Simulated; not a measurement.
# The substitutional impurity K_Al in SrAl2S4 (Cccm) at charge 0, part 2 of 2

How does the lattice of SrAl2S4 (Cccm) respond to K_Al at charge 0, and which states lie at the filling edge? The model is a cell of 56 host atoms with 1 Al taken out and 1 K put in.

Plane-wave PAW DFT, PBEsol; relaxation and single points of a defect supercell.

So far: The structure; Geometry, PBEsol.

### 2. Geometry, PBEsol (continued)

Level of this step: plane-wave PAW DFT, PBEsol; relaxation of all atoms of a defect supercell.

The steps of the relaxation:

| step | energy less that of the first step (eV) | largest force component (eV/Å) |
| --- | --- | --- |
| 1 | 0.0000 | 4.2371 |
| 2 | -2.6072 | 2.4609 |
| 3 | -3.9082 | 1.1988 |
| 4 | -4.4962 | 0.5529 |
| 5 | -4.7459 | 0.3627 |
| 6 | -4.8622 | 0.1395 |
| 7 | -4.9107 | 0.1622 |
| 8 | -4.9290 | 0.0936 |
| 9 | -4.9428 | 0.0913 |
| 10 | -4.9585 | 0.0913 |
| 11 | -4.9673 | 0.0813 |
| 12 | -4.9706 | 0.0305 |
| 13 | -4.9715 | 0.0249 |
| 14 | -4.9716 | 0.0274 |
| 15 | -4.9718 | 0.0043 |
| 16 | -4.9718 | 0.0043 |

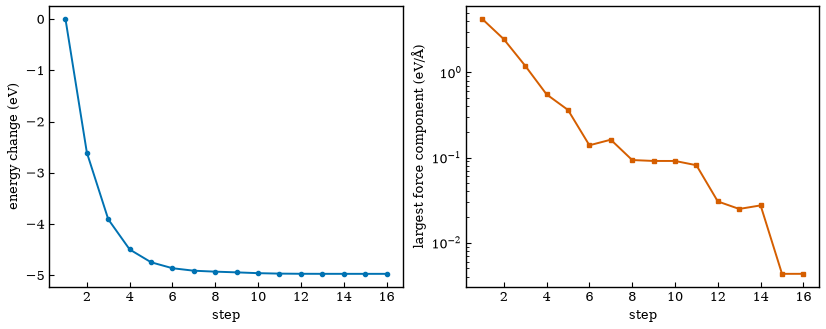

Energy and largest force along the relaxation.

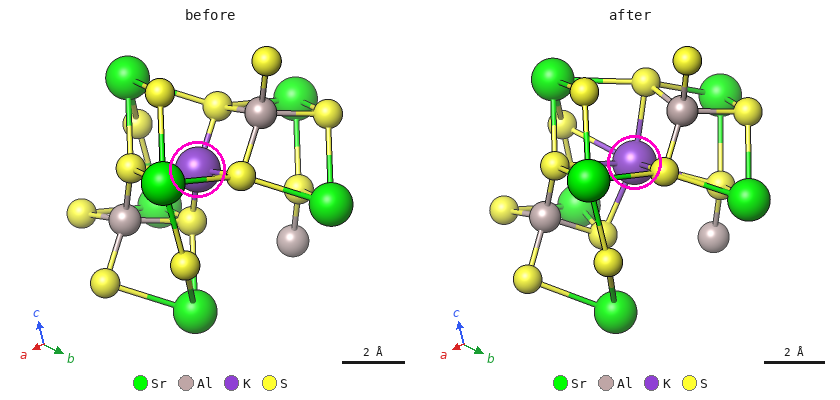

Before and after: the atoms that start within 5 Å of the centre. K12, which moves most, is ringed if it is among them.

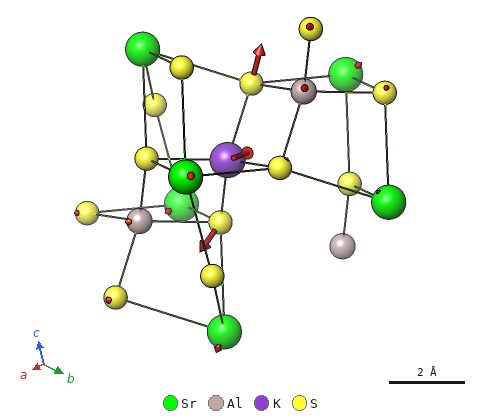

Displacements in the relaxation from the typed sites near the centre, scaled; the longest in the cell stands for 1.22 Å.

The atoms that moved most (Å, from the sites as typed, ahead of the random displacement):

| atom | dx | dy | dz | length |
| --- | --- | --- | --- | --- |
| K12 | 0.098 | -0.908 | -0.805 | 1.217 |
| S54 | 0.702 | 0.419 | -0.271 | 0.862 |
| S31 | -0.710 | -0.171 | 0.109 | 0.739 |
| Sr3 | -0.168 | -0.015 | 0.154 | 0.228 |
| Sr6 | 0.199 | 0.010 | 0.021 | 0.201 |
| Sr4 | -0.006 | -0.149 | -0.131 | 0.199 |
| Sr7 | -0.188 | -0.007 | -0.050 | 0.195 |
| Al14 | 0.089 | 0.123 | 0.101 | 0.182 |

The largest force component ends at 0.0043 eV/Å, within the tolerance of 0.02 eV/Å. The energy fell by 4.97 eV, counted from the randomly displaced start.

Neighbours of K12 at the end:

```csv
atom,distance (Å)
S31,2.704
S54,2.795
S26,3.013
S48,3.059
S28,3.190
S52,3.244
Al14,3.324
Al15,3.517
```

### 3. Levels and charges at this geometry

Defect states can disperse in a cell of this size, so the energy is taken again at a 2×2×2 shifted mesh, on the relaxed structure. This run also reports how far each state near the gap is spread, and the spin density at the nuclei.

The sampling is now a 2×2×2 shifted mesh.

File q0_M2.point/input.yaml:

```yaml
crystal:
  checkpoint: "../q0_M2.relax.run"
  host: checkpoint
basis:
  ecutwfc: 420
  xc_grid: 2
hamiltonian:
  xc: pbesol
kpoints:
  mp_grid: { grid: [2, 2, 2], shift: [0.5, 0.5, 0.5] }
magnetization:
  spin_polarized: true
  initial_magnetization: 2
  spin_locking: { lock_magnetization: hard }
scf:
  occupations: { method: fermi_dirac, width: 0.01 }
  max_iter: 60
output:
  forces: true
  eigenvalues: true
  charged_corrections:
    epsilon: [5.15, 4.65, 4.64]
    static_epsilon: [9.32, 8.46, 7.92]
    defect_position: [0.618609, 0.381391, 0.619814]
  eigenstates: { localisation: true }
  populations: true
  efg: {}
  band_densities: [{ bands: [v1, v1] }, { bands: [c1, c1] }]
  write_density: true
  write_potential: true
  volumetric_format: npy
  elf: true
checkpoint:
  read: "../q0_M2.relax.run"
  write: "../q0_M2.point.run"
  compress: false
  write_wavefunctions: false
  write_every: 100000
```

On the command line:

```
$ dft run input.yaml --threads 4 --pin off --max-ram 7536MiB --backend cpu --events-out ev --progress --plain --runs-dir out
```

Numbers of over 12 decimals in the logs are rounded to 6 here.

The log of the run:

```text
[...]
crystal.checkpoint: the structure is that of <dir>, a `relax` run, at its step 16: its result, under pbesol at a charge of 0 e; 56 atoms read, 0 with a starting moment; crystal.structure_sha256 for this input is
Sr: output.efg is read without spin–orbit coupling, which moves field gradients at and beside such atoms by some per cent and up to a factor of two; PAW files take it under magnetization.noncollinear and magnetization.spin_orbit
[...]
Crystal: 56 atoms, lattice volume = 1277.713 Å³
Basis set: ecut = 420 eV, 24919 PW (Γ), exchange–correlation on 200×162×160 points (8 copies of the dense FFT grid, shifted against one another)
Bands: 220, of which v1, the nominal top of the filled ones, is band 163 counted from 1 (162 counted from 0)
Symmetry: 1 space group operations
[...]
k-points: 4 of 8 (time reversal used)
[...]
Starting moments: Σ|m| = 2 μB on 56 of 56 sites; this step starts from the density that it was given
[...]
SCF iter   8: F=-65716.707364 eV  HF=-65716.707364 eV  |F-HF|=1.60e-8  |Δ(HF+E_count)|=   8.22e-8  Δρ=3.09e-7 (↑3.01e-7 ↓3.09e-7)  dr2=8.77e-9  dr2_m=2.80e-10  M=2.000 μB ∫|m|=2.125 μB  ethr=1.57e-11  ⟨swp⟩=8.0  Hψ=10086  notcnv=0
SCF 1 converged in 8 iterations: F = -65716.707364 eV  dr2 = 8.77e-9
[...]
SCF converged after 8 iterations
Stability checked in part: among states of this total moment the steps that led to this state did not find it unstable. No probe was made; neither looks for a lower state of another moment (fixed_total_moment; see scf.lower_state_search)
Magnetization: 2.0000 μB (164.0000 up, 162.0000 down)
Absolute magnetization: 2.1228 μB (∫|ρ↑−ρ↓|, with the PAW one-centre terms)
[...]
Per-site moments (μB) at R_I (Å): [(0.000159292, 1.228368), (0.00148206, 1.243026), (0.000416023, 1.184036), [... 53 left out ...]
Free energy (F): -65716.707364 eV
[...]
Internal energy: -65716.707347 eV  (E = F + TS)
E sigma→0 (E₀):  -65716.707355 eV
Entropy (-TS):   -0.000016 eV (-0.000 meV/atom)
Fermi energy:    5.034471 (↑ 6.666629, ↓ 5.034294) eV
[...]
--- Forces (eV/Å), atoms counted from 1 ---
  atom   1  Sr     0.00135908    -0.00693923    -0.00773555
  atom   2  Sr    -0.00309191     0.00889245    -0.00688484
  [... 1 atom left out ...]
  atom   4  Sr     0.00166745    -0.00836824     0.00123243
  [... 3 atoms left out ...]
  atom   8  Sr     0.00116482     0.01105210     0.00741640
  [... 3 atoms left out ...]
  atom  12  K      0.00528093    -0.00209405    -0.00364815
  [... 1 atom left out ...]
  atom  14  Al    -0.02134823    -0.02326857     0.03714183
  atom  15  Al     0.00936975     0.02278388     0.00141593
  [... 10 atoms left out ...]
  atom  26  S      0.00132554    -0.01030011     0.00790966
  [... 1 atom left out ...]
  atom  28  S     -0.01473170     0.00379716    -0.01112214
  [... 2 atoms left out ...]
  atom  31  S      0.00303707    -0.02185935    -0.00567758
  [... 16 atoms left out ...]
  atom  48  S      0.04147622    -0.01787419     0.00125703
  [... 5 atoms left out ...]
  atom  54  S     -0.02317961     0.00243115    -0.02747128
  [... 2 atoms left out ...]
  max |Σ_I F_I| component: 1.95e-5 eV/Å
--- PAW observables at the nuclei: V_zz in 10²¹ V/m², potentials from the cell's mean, atoms counted from 1 ---
  [... 6 lines on atoms farther from the defect left out ...]
  atom   4  Sr V_zz =    +3.237592   η = 0.6420   by run symmetry: allowed
            electrostatic potential = -5506.437658 V   contact ρ = 400380.723035 e/Å³   contact ρ_s (e/Å³): all electrons -0.030254, valence -0.030115
  [... 6 lines on atoms farther from the defect left out ...]
  atom   8  Sr V_zz =    -3.016265   η = 0.6253   by run symmetry: allowed
[...]
atom  12  K  V_zz =    -1.726130   η = 0.5392   by run symmetry: allowed
[...]
atom  14  Al V_zz =    -2.411556   η = 0.4835   by run symmetry: allowed
[...]
atom  15  Al V_zz =    -2.508583   η = 0.1636   by run symmetry: allowed
[...]
atom  26  S  V_zz =    -4.812340   η = 0.7943   by run symmetry: allowed
[...]
atom  28  S  V_zz =    +6.410429   η = 0.3919   by run symmetry: allowed
[...]
atom  31  S  V_zz =   +14.558380   η = 0.3559   by run symmetry: allowed
[...]
atom  48  S  V_zz =    +6.818573   η = 0.1583   by run symmetry: allowed
[...]
atom  54  S  V_zz =   +14.676229   η = 0.4773   by run symmetry: allowed
[...]
--- Band table (eV; the first three rows and the last of 8) ---
[...]
[... further k-points left out ...]
--- Löwdin populations: 56 sites ---
  site symbol       q [e]    m [muB]
     0     Sr      8.3204    -0.0001
     1     Sr      8.3251     0.0005
  [... 1 atom left out ...]
     3     Sr      8.3310     0.0004
  [... 3 atoms left out ...]
     7     Sr      8.3341     0.0005
  [... 3 atoms left out ...]
    11      K      8.2639     0.0102
  [... 1 atom left out ...]
    13     Al      2.5252    -0.0140
    14     Al      2.4864    -0.0121
  [... 10 atoms left out ...]
    25      S      6.6203     0.0012
  [... 1 atom left out ...]
    27      S      6.7423     0.1306
  [... 2 atoms left out ...]
    30      S      6.5746     0.5240
  [... 16 atoms left out ...]
    47      S      6.7397     0.1309
  [... 5 atoms left out ...]
    53      S      6.5275     0.5450
  [... 2 atoms left out ...]
  spilling = 0.012291 (of n_electrons = 326.000000)
--- Band densities, each state counted as filled ---
  window                                       electrons  max residual (eV)  cut levels
  bands: [v1, v1]                    1.000000 + 1.000000             2.5e-4           0
  bands: [c1, c1]                    1.000000 + 1.000000             2.5e-4           0
```

Wall time 3.6 min (4 threads of Arm Neoverse V1, shared host); peak memory 5.4 GiB; 13 min of CPU time.

Reading the cycles: dr2 is the Hartree energy of the density residual (eV), the measure of convergence; HF is the Harris–Foulkes estimate of the energy, which meets the free energy F at convergence.

Under PBEsol at a 2×2×2 shifted mesh the largest force component on this structure is 0.05 eV/Å.

States next to the filling edge at the first k-point, on the run's own zero (eigenstates.tsv). The participation number counts the atoms that a state is spread over, of 56; bands count from 0.

```
spin  band  energy (eV)  occupation  participation  largest share on  share
down   156        4.298        1.00           32.8               S37   0.05
down   157        4.328        1.00           26.1               S28   0.13
down   158        4.378        1.00           19.0               S54   0.12
down   159        4.431        1.00           12.8               S28   0.22
down   160        4.579        1.00            7.6               S48   0.33
down   161        4.916        1.00            4.8               S48   0.32
down   162        5.153        0.00            5.5               S54   0.38
down   163        5.395        0.00            5.0               S31   0.39
down   164        8.421        0.00           27.8               Sr6   0.12
down   165        8.561        0.00           44.8               Sr2   0.05
down   166        8.596        0.00           43.5               Sr3   0.05
  up   158        4.316        1.00           34.3               S48   0.05
  up   159        4.375        1.00           22.6               S28   0.14
  up   160        4.461        1.00            8.6               S48   0.31
  up   161        4.661        1.00           11.6               S54   0.18
  up   162        4.735        1.00            7.4               S48   0.31
  up   163        4.909        1.00            6.6               S28   0.29
  up   164        8.412        0.00           27.7               Sr6   0.12
  up   165        8.550        0.00           44.8               Sr2   0.05
  up   166        8.588        0.00           43.2               Sr3   0.05
  up   167        8.654        0.00           43.5              Al23   0.05
  up   168        8.717        0.00           46.8               Sr1   0.05
```

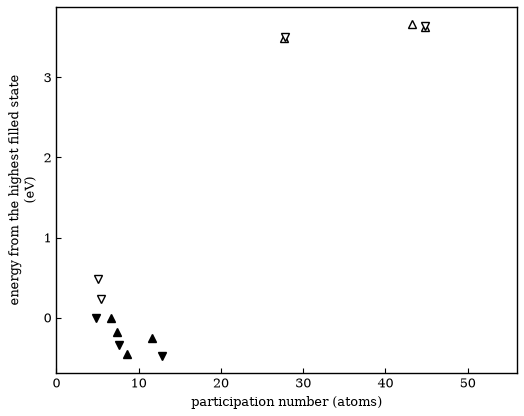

States next to the filling edge at the first k-point: energy against spread. Filled marks are occupied, open marks empty; triangles up and down are the spins.

Under PBEsol at the first k-point of a 2×2×2 shifted mesh, the highest filled state is spin down, spread over 5 of 56 atoms, and the lowest empty one, 0.24 eV above it, is spin down, spread over 5 of 56 atoms.

Löwdin populations of the atoms near the centre, and their excess over far atoms of the same element, which can also hold differences between inequivalent host sites (the log counts sites from 0):

```
atom  distance from the centre (Å)  electrons  excess
 K12                          1.22      8.264       -
 S28                          2.29      6.742   0.188
 S48                          2.29      6.740   0.185
 S31                          2.90      6.575   0.020
 S54                          3.00      6.527  -0.027
Al14                          3.06      2.525   0.074
Al15                          3.08      2.486   0.036
 Sr4                          3.56      8.331   0.011
```

The largest moments in the atoms' spheres: S54 0.32, S31 0.31, S27 0.13, S49 0.11, S28 0.07, S48 0.07 μB.

Isotropic hyperfine couplings from the contact spin densities (Fermi contact term with core polarisation, no dipolar part), the largest:

```csv
atom,isotope,distance from the centre (Å),contact spin density (e/Å³),A (MHz)
S27,33S,5.53,2.07,52.8
Al16,27Al,5.35,0.483,41.7
S49,33S,5.65,1.43,36.5
Al19,27Al,5.14,0.316,27.3
S54,33S,3.00,0.780,19.9
S31,33S,2.90,0.659,16.8
Al14,27Al,3.06,-0.0976,-8.4
Al15,27Al,3.08,-0.0903,-7.8
Al21,27Al,5.97,0.0543,4.7
K12,39K,1.22,0.246,3.8
```

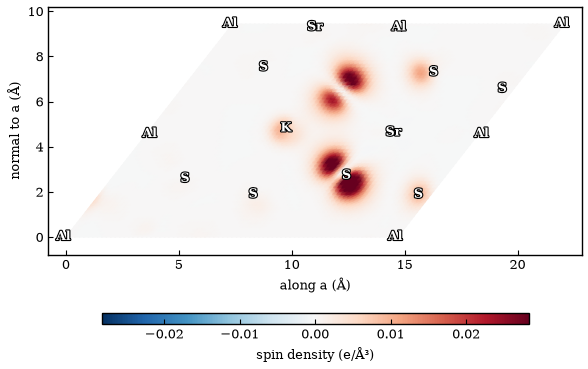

Spin density in the ab plane at fractional z = 0.620, through the centre, with atoms of Sr and Al and K and S within 0.45 Å of it.

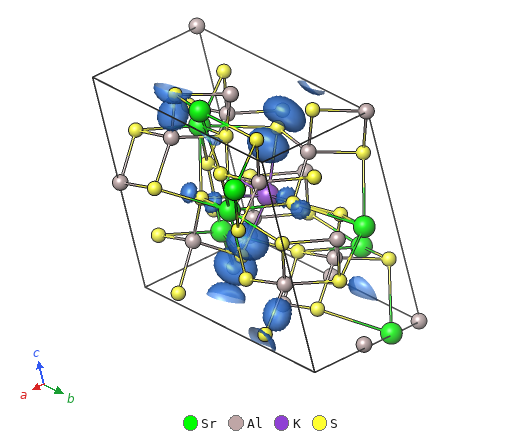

Surface of spin density = 0.034 e/Å³, which holds about 50 % of the integral of its size. Bonds to atoms that aren't drawn are left out.

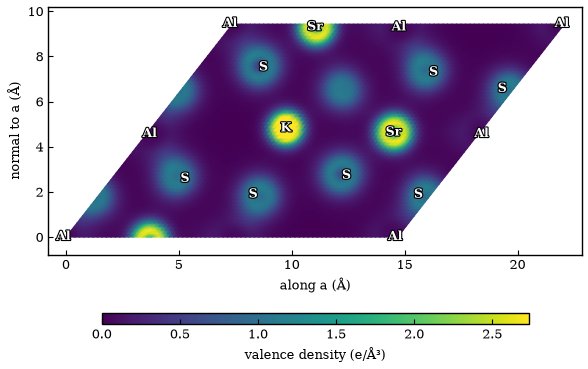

Valence density in the ab plane at fractional z = 0.620, through the centre, with atoms of Sr and Al and K and S within 0.45 Å of it. It is the smooth field of the valence electrons, not physical close to the nuclei.

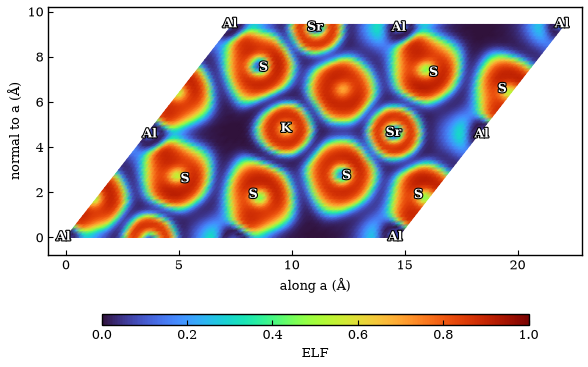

ELF in the ab plane at fractional z = 0.620, through the centre, with atoms of Sr and Al and K and S within 0.45 Å of it. It is the smooth field of the valence electrons, not physical close to the nuclei.

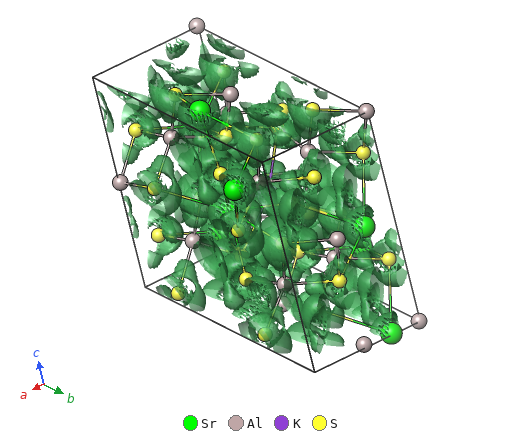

Surface of ELF = 0.84. Bonds to atoms that aren't drawn are left out.

From the caveats of place-levels on the PBEsol run of this state at a 2×2×2 shifted mesh, each cut to its opening words:

- charge 0 (2 μB): its displacements don't fall off away from the defect: farther atoms stand 0.035 Å off the host's places

### 4. Outcome

| Property | Result |
| --- | --- |
| charge | 0 |
| total moment | 2.00 μB, locked in the input |
| energy over the lowest state of this charge, uncorrected | 0.27 eV |
| energy gained in the first finished relaxation of this state as set up | 4.97 eV, from the randomly displaced start |
| largest displacement from the ideal sites | 1.22 Å |
| neighbours of K12 | S 2.70, S 2.80, S 3.01, S 3.06, S 3.19, S 3.24 Å |
| move of K12 off its site | 1.22 Å |
| highest filled state at the first k-point | spin down, spread over 5 of 56 atoms |
| lowest empty state at the first k-point | 0.24 eV above it, spin down, spread over 5 of 56 atoms |
| largest moment in an atom's sphere | 0.32 μB on S54; 1 other comes within a tenth of that |
| largest contact hyperfine coupling | 53 MHz (33S, S27) |

What this shows: At charge 0 the cell relaxes by 4.97 eV from its start (a figure that depends in part on that start) in its first finished relaxation; after the last one (PBEsol) atoms stand up to 1.22 Å from the ideal sites; at the first k-point the highest filled state is spread over 5 of 56 atoms and the lowest empty one lies 0.24 eV above it. place-levels (PBEsol) holds charge 0 at 0 μB (lowest) and 2 μB (0.27 eV over the lowest), and puts (0/−1) at 1.02 eV above the valence top, with a gap of 3.80 eV. Another run of this charge, with another spin or start, lies 0.27 eV lower under PBEsol at a 2×2×2 shifted mesh, so this is not the ground state. The energy fell by 4.972 eV from the randomly displaced start; against the sites as typed, K12 ends farthest off, by 1.22 Å. K12 ends 1.22 Å from where it was put, so the defect's name tells the start alone. What this leaves open: PBEsol makes the gap too small and tends to spread out bound carriers.

[Logs are printed without paths, hosts, clocks, repeated set-up lines and the standing remarks that a program may print on its own settings, such as how far it seeks lower states.]

[Hosts, paths, dates, database ids (printed as entryN), source tags and the programs' standing remarks are cut or masked in the printed files.]

[A defect's name tells the site on which it was built; relaxed atoms can leave that site.]

[For some hosts the program warned that the k-mesh of the response run may be too coarse for force constants and the static dielectric constant; such warnings are not shown here.]
